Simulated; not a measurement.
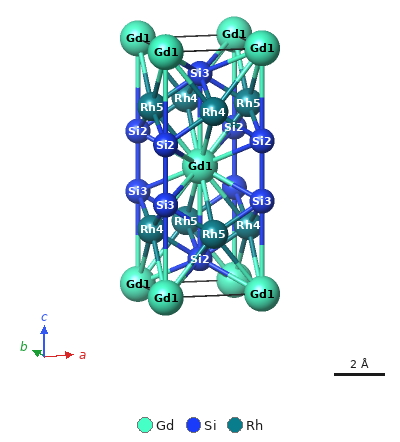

Fig. 1: The input geometry (ball-and-stick view of the cell 2 times as large as that of the calculation, set on its symmetry axes, seen slightly off an axis; atoms are numbered from 1 in the order of the input).

# Single-point calculation of GdRh₂Si₂ (part 1 of 2)

GdRh₂Si₂ (5 atoms in the cell), computed with DFT PBE, scalar-relativistic, plane waves, PAW, no spin polarisation.

The structure derives from a Materials Project entry. Figures and captions count atoms from 1; the log counts them from 0 in places.

**Output**
```
basis.fft_grid_basis auto: the FFT boxes are laid along the combinations [[1, 0, 1], [0, 1, 1], [0, 0, 1]] of the cell's own vectors, 4.070, 4.070 and 5.797 Å long. The dense box has 30×30×40 points. Along the cell's own vectors, as sized, it would have 40×40×40, 1.78 times as many. Of the 16 symmetry operations that the crystal satisfies within crystal.symmetry.tolerance (time reversal apart; of a slab, those that keep its plane) the dense box along the cell's own vectors carries 16, and the one as laid loses 12 of those. basis.fft_grid_basis: typed keeps the cell's own vectors: state it where this run's energies or levels are differenced outside the engine with another run's, or held beside a run that keeps those vectors.
band count auto-derived: 37 (N_el = 60.0; filled up to band 30; 36 by the electrons, moments and atoms)
Engine: dft, aarch64-unknown-linux-gnu
Pseudopotentials: kind: paw
Pseudopotential: Gd, paw, valence charge 18, recommended cutoff 420 eV (normal), Gd.paw
Pseudopotential: Si, paw, valence charge 4, recommended cutoff 420 eV (normal), Si.paw
Pseudopotential: Rh, paw, valence charge 17, recommended cutoff 420 eV (normal), Rh.paw
Functional definition: PBE
  parameter kappa = 0.804
  parameter beta = 0.06672455060314922
  exchange = pbe_x(kappa = kappa, mu = beta*pi^2/3)
  correlation = pbe_c(beta = beta)
Crystal: 5 atoms, lattice volume = 83.364 Å³
Basis set: ecut = 420 eV, 1653 PW (Γ), FFT grids on a1+a3, a2+a3, a3, exchange–correlation on 60×60×80 points (8 copies of the dense FFT grid, shifted against one another)
Bands: 37, of which v1, the nominal top of the filled ones, is band 30 counted from 1 (29 counted from 0)
Symmetry: 16 space group operations
Space group: I4/mmm (ITA 139), of the structure as read, at distance tolerance 4.4e-5 Å
k-points: 244 of 2744
Non-local potential: Gd, projectors of the file, l = 0: 3, l = 1: 2, l = 2: 2, l = 3: 3
Non-local potential: Si, projectors of the file, l = 0: 2, l = 1: 2, l = 2: 2
Non-local potential: Rh, projectors of the file, l = 0: 3, l = 1: 2, l = 2: 2, l = 3: 1
PAW form: soft (Blöchl's): semilocal exchange-correlation on the pseudo side does not see the compensation charge
PAW one-centre angular grid: Gd, 590 points (default); XC on 64 Gauss nodes
PAW one-centre angular grid: Si, 110 points (default); XC on 64 Gauss nodes
PAW one-centre angular grid: Rh, 590 points (default); XC on 64 Gauss nodes
Initial density: superposition of atomic densities (neutral atoms: chi_scale 0, normalization atom), corrected by the library's trained network
Initial wavefunctions: pseudopotential atomic-orbital guess
Functional: x = pbe(κ = 0.804, μ = 0.2195149727645171), c = pbe(β = 0.06672455060314922)
SCF iter   1: F=—  HF=-23407.443497 eV  |F-HF|=—  |Δ(HF+E_count)|=         —  Δρ=4.34e-3  dr2=9.82e-3  ethr=1.77e-3  ⟨swp⟩=6.2  Hψ=36463  notcnv=0
preconditioner: auto → Kerker (q_TF=auto, 2.583 Å⁻¹)  [metal: Δε(μ)=0.000 eV  Ē_g=6.459 eV  σ=0.050 eV  W_gap=0.00  n_scr=32 (ndim 8)  ℏωp=26.4 eV  f_vac=0.000  D(μ)=84.74/eV (n_scr^D=3548)]
SCF iter   2: F=—  HF=-23407.485295 eV  |F-HF|=—  |Δ(HF+E_count)|=   4.18e-2  Δρ=5.34e-2  dr2=7.05e-1  ethr=1.64e-5  ⟨swp⟩=2.0  Hψ=18003  notcnv=0  defer=5
SCF iter   3: F=—  HF=-23407.453461 eV  |F-HF|=—  |Δ(HF+E_count)|=   3.18e-2  Δρ=2.82e-2  dr2=1.90e-1  ethr=1.64e-5  ⟨swp⟩=2.0  Hψ=14945  notcnv=0  defer=5
SCF iter   4: F=—  HF=-23407.443861 eV  |F-HF|=—  |Δ(HF+E_count)|=   9.60e-3  Δρ=7.22e-3  dr2=1.36e-2  ethr=1.64e-5  ⟨swp⟩=1.0  Hψ=8958  notcnv=0  defer=5
SCF iter   5: F=—  HF=-23407.443230 eV  |F-HF|=—  |Δ(HF+E_count)|=   6.31e-4  Δρ=1.56e-3  dr2=1.55e-3  ethr=1.64e-5  ⟨swp⟩=1.0  Hψ=8958  notcnv=0  defer=5
SCF iter   6: F=—  HF=-23407.443670 eV  |F-HF|=—  |Δ(HF+E_count)|=   4.40e-4  Δρ=1.67e-3  dr2=3.78e-4  ethr=2.59e-6  ⟨swp⟩=2.4  Hψ=13061  notcnv=0  defer=6
SCF iter   7: F=—  HF=-23407.444547 eV  |F-HF|=—  |Δ(HF+E_count)|=   8.77e-4  Δρ=2.84e-3  dr2=1.16e-3  ethr=6.31e-7  ⟨swp⟩=1.0  Hψ=8958  notcnv=0  defer=6  recentre
SCF iter   8: F=—  HF=-23407.444460 eV  |F-HF|=—  |Δ(HF+E_count)|=   8.75e-5  Δρ=4.44e-3  dr2=4.23e-3  ethr=6.31e-7  ⟨swp⟩=1.0  Hψ=8958  notcnv=0  defer=6
SCF iter   9: F=—  HF=-23407.444760 eV  |F-HF|=—  |Δ(HF+E_count)|=   3.00e-4  Δρ=3.44e-3  dr2=1.54e-3  ethr=6.31e-7  ⟨swp⟩=1.0  Hψ=8962  notcnv=0  defer=6
SCF iter  10: F=—  HF=-23407.444787 eV  |F-HF|=—  |Δ(HF+E_count)|=   2.70e-5  Δρ=3.10e-3  dr2=1.66e-3  ethr=6.31e-7  ⟨swp⟩=1.0  Hψ=8964  notcnv=0  defer=6
SCF iter  11: F=—  HF=-23407.445681 eV  |F-HF|=—  |Δ(HF+E_count)|=   8.94e-4  Δρ=2.68e-3  dr2=9.35e-4  ethr=6.31e-7  ⟨swp⟩=1.0  Hψ=8959  notcnv=0  defer=6
SCF iter  12: F=—  HF=-23407.445603 eV  |F-HF|=—  |Δ(HF+E_count)|=   7.81e-5  Δρ=6.00e-3  dr2=7.62e-3  ethr=6.31e-7  ⟨swp⟩=1.3  Hψ=9036  notcnv=0  defer=6  recentre
SCF iter  13: F=—  HF=-23407.445323 eV  |F-HF|=—  |Δ(HF+E_count)|=   2.80e-4  Δρ=4.72e-3  dr2=4.70e-3  ethr=6.31e-7  ⟨swp⟩=1.0  Hψ=8958  notcnv=0  defer=6
SCF iter  14: F=—  HF=-23407.445755 eV  |F-HF|=—  |Δ(HF+E_count)|=   4.32e-4  Δρ=5.33e-3  dr2=5.52e-3  ethr=6.31e-7  ⟨swp⟩=1.0  Hψ=8958  notcnv=0  defer=6
SCF iter  15: F=—  HF=-23407.445491 eV  |F-HF|=—  |Δ(HF+E_count)|=   2.64e-4  Δρ=2.10e-3  dr2=7.80e-4  ethr=6.31e-7  ⟨swp⟩=1.1  Hψ=8986  notcnv=0  defer=6
SCF iter  16: F=—  HF=-23407.447125 eV  |F-HF|=—  |Δ(HF+E_count)|=   1.63e-3  Δρ=2.84e-3  dr2=1.41e-3  ethr=6.31e-7  ⟨swp⟩=1.1  Hψ=8986  notcnv=0  defer=6
SCF iter  17: F=—  HF=-23407.445646 eV  |F-HF|=—  |Δ(HF+E_count)|=   1.48e-3  Δρ=1.46e-3  dr2=3.58e-4  ethr=6.31e-7  ⟨swp⟩=1.0  Hψ=8969  notcnv=0  defer=6
SCF iter  18: F=—  HF=-23407.444000 eV  |F-HF|=—  |Δ(HF+E_count)|=   1.65e-3  Δρ=1.75e-3  dr2=6.91e-4  ethr=5.97e-7  ⟨swp⟩=2.6  Hψ=13801  notcnv=0  defer=6
SCF iter  19: F=—  HF=-23407.444177 eV  |F-HF|=—  |Δ(HF+E_count)|=   1.77e-4  Δρ=2.87e-3  dr2=1.61e-3  ethr=5.97e-7  ⟨swp⟩=1.0  Hψ=9084  notcnv=0  defer=5  recentre
SCF iter  20: F=—  HF=-23407.445358 eV  |F-HF|=—  |Δ(HF+E_count)|=   1.18e-3  Δρ=4.21e-3  dr2=3.90e-3  ethr=5.97e-7  ⟨swp⟩=1.2  Hψ=9005  notcnv=0  defer=5
SCF iter  21: F=—  HF=-23407.446957 eV  |F-HF|=—  |Δ(HF+E_count)|=   1.60e-3  Δρ=6.45e-3  dr2=8.97e-3  ethr=5.97e-7  ⟨swp⟩=1.0  Hψ=9069  notcnv=0  defer=5  recentre
SCF iter  22: F=—  HF=-23407.444487 eV  |F-HF|=—  |Δ(HF+E_count)|=   2.47e-3  Δρ=1.14e-3  dr2=3.78e-4  ethr=5.97e-7  ⟨swp⟩=2.0  Hψ=9539  notcnv=0  defer=6
SCF iter  23: F=—  HF=-23407.442973 eV  |F-HF|=—  |Δ(HF+E_count)|=   1.51e-3  Δρ=2.16e-3  dr2=9.56e-4  ethr=5.97e-7  ⟨swp⟩=2.0  Hψ=14740  notcnv=0  defer=6  recentre
SCF iter  24: F=—  HF=-23407.443023 eV  |F-HF|=—  |Δ(HF+E_count)|=   4.95e-5  Δρ=1.23e-3  dr2=4.15e-4  ethr=5.97e-7  ⟨swp⟩=1.6  Hψ=9586  notcnv=0  defer=6
SCF iter  25: F=—  HF=-23407.443003 eV  |F-HF|=—  |Δ(HF+E_count)|=   1.92e-5  Δρ=1.49e-3  dr2=4.89e-4  ethr=5.97e-7  ⟨swp⟩=1.4  Hψ=9177  notcnv=0  defer=6
SCF iter  26: F=—  HF=-23407.442629 eV  |F-HF|=—  |Δ(HF+E_count)|=   3.74e-4  Δρ=1.29e-3  dr2=3.50e-4  ethr=5.97e-7  ⟨swp⟩=1.1  Hψ=9047  notcnv=0  defer=6
SCF iter  27: F=—  HF=-23407.441552 eV  |F-HF|=—  |Δ(HF+E_count)|=   1.08e-3  Δρ=9.01e-4  dr2=1.51e-4  ethr=5.83e-7  ⟨swp⟩=2.0  Hψ=14918  notcnv=0  defer=6
SCF iter  28: F=—  HF=-23407.441544 eV  |F-HF|=—  |Δ(HF+E_count)|=   7.23e-6  Δρ=3.57e-4  dr2=1.62e-5  ethr=2.52e-7  ⟨swp⟩=1.2  Hψ=9551  notcnv=0  defer=6
SCF iter  29: F=—  HF=-23407.441602 eV  |F-HF|=—  |Δ(HF+E_count)|=   5.73e-5  Δρ=3.49e-4  dr2=1.72e-5  ethr=2.70e-8  ⟨swp⟩=2.3  Hψ=11989  notcnv=0  defer=6
SCF iter  30: F=—  HF=-23407.441694 eV  |F-HF|=—  |Δ(HF+E_count)|=   9.27e-5  Δρ=6.87e-4  dr2=9.80e-5  ethr=2.70e-8  ⟨swp⟩=1.2  Hψ=9050  notcnv=0  defer=6  recentre
SCF iter  31: F=—  HF=-23407.441571 eV  |F-HF|=—  |Δ(HF+E_count)|=   1.23e-4  Δρ=7.13e-4  dr2=1.05e-4  ethr=2.70e-8  ⟨swp⟩=2.0  Hψ=13948  notcnv=0  defer=6
SCF iter  32: F=—  HF=-23407.441519 eV  |F-HF|=—  |Δ(HF+E_count)|=   5.21e-5  Δρ=6.15e-4  dr2=7.59e-5  ethr=2.70e-8  ⟨swp⟩=2.0  Hψ=14243  notcnv=0  defer=6
SCF iter  33: F=—  HF=-23407.441556 eV  |F-HF|=—  |Δ(HF+E_count)|=   3.70e-5  Δρ=6.84e-4  dr2=9.94e-5  ethr=2.70e-8  ⟨swp⟩=1.1  Hψ=8983  notcnv=0  defer=6
SCF iter  34: F=—  HF=-23407.441487 eV  |F-HF|=—  |Δ(HF+E_count)|=   6.95e-5  Δρ=4.71e-4  dr2=5.20e-5  ethr=2.70e-8  ⟨swp⟩=2.0  Hψ=9875  notcnv=0  defer=6
SCF iter  35: F=—  HF=-23407.441477 eV  |F-HF|=—  |Δ(HF+E_count)|=   9.36e-6  Δρ=2.04e-4  dr2=1.07e-5  ethr=2.70e-8  ⟨swp⟩=1.0  Hψ=8966  notcnv=0  defer=6
SCF iter  36: F=—  HF=-23407.441483 eV  |F-HF|=—  |Δ(HF+E_count)|=   5.67e-6  Δρ=1.52e-4  dr2=5.26e-6  ethr=1.79e-8  ⟨swp⟩=1.0  Hψ=8966  notcnv=0  defer=6
SCF iter  37: F=—  HF=-23407.441482 eV  |F-HF|=—  |Δ(HF+E_count)|=   1.18e-6  Δρ=1.03e-4  dr2=2.80e-6  ethr=8.76e-9  ⟨swp⟩=1.0  Hψ=8958  notcnv=0  defer=6
SCF iter  38: F=—  HF=-23407.441482 eV  |F-HF|=—  |Δ(HF+E_count)|=   5.91e-8  Δρ=7.44e-5  dr2=1.34e-6  ethr=4.67e-9  ⟨swp⟩=1.0  Hψ=8958  notcnv=0  defer=6
SCF iter  39: F=—  HF=-23407.441482 eV  |F-HF|=—  |Δ(HF+E_count)|=   1.42e-7  Δρ=2.08e-5  dr2=1.15e-7  ethr=2.23e-9  ⟨swp⟩=1.0  Hψ=8958  notcnv=0  defer=6
SCF iter  40: F=-23407.441482 eV  HF=-23407.441482 eV  |F-HF|=5.64e-9  |Δ(HF+E_count)|=   6.28e-9  Δρ=3.05e-6  dr2=3.14e-9  ethr=1.67e-10  ⟨swp⟩=4.9  Hψ=26197  notcnv=0
SCF 1 converged in 40 iterations: F = -23407.441482 eV  dr2 = 3.14e-9
  greatest PAW one-centre occupation: 1.000 electrons in one spin orbital (limit 2), on the Rh atom at site 4 (counted from 0), in its partial waves of l = 0
Following the negative reading down, search 1: the free energy F (with its fill's electron-count term) along its direction. At the converged state itself: F - F(close) = -3.274e-11 eV
  point 1 (+, 4.0e-4 eV away): F - F(close) = -1.303e-4 eV
  point 2 (+, 1.6e-3 eV away): F - F(close) = -5.339e-4 eV
  point 3 (+, 6.4e-3 eV away): F - F(close) = -2.195e-3 eV
  point 4 (+, 2.6e-2 eV away): F - F(close) = -8.708e-3 eV
  point 5 (+, 1.0e-1 eV away): F - F(close) = -2.742e-2 eV
  point 6 (+, 4.1e-1 eV away): F - F(close) = -3.717e-2 eV
  point 7 (+, 1.6e0 eV away): F - F(close) = +7.818e-2 eV
  point 8 (-, 2.6e-2 eV away): F - F(close) = -4.889e-3 eV
  point 9 (-, 1.0e-1 eV away): F - F(close) = -4.095e-3 eV
Initial density: handed on by an earlier stage of this run
Initial wavefunctions: those handed on with the density
```

Run time: a run of the PBE single point behind this (5 atoms in its input) took 2.3 min of wall time on 4 threads of Arm Neoverse V2, with a peak memory of 2.1 GiB. Command: `dft run input.yaml --threads 4 --pin off --max-ram 10240MiB --backend cpu --events-out ev --progress --plain --runs-dir out`. The host was shared with other jobs. The program was a development build.
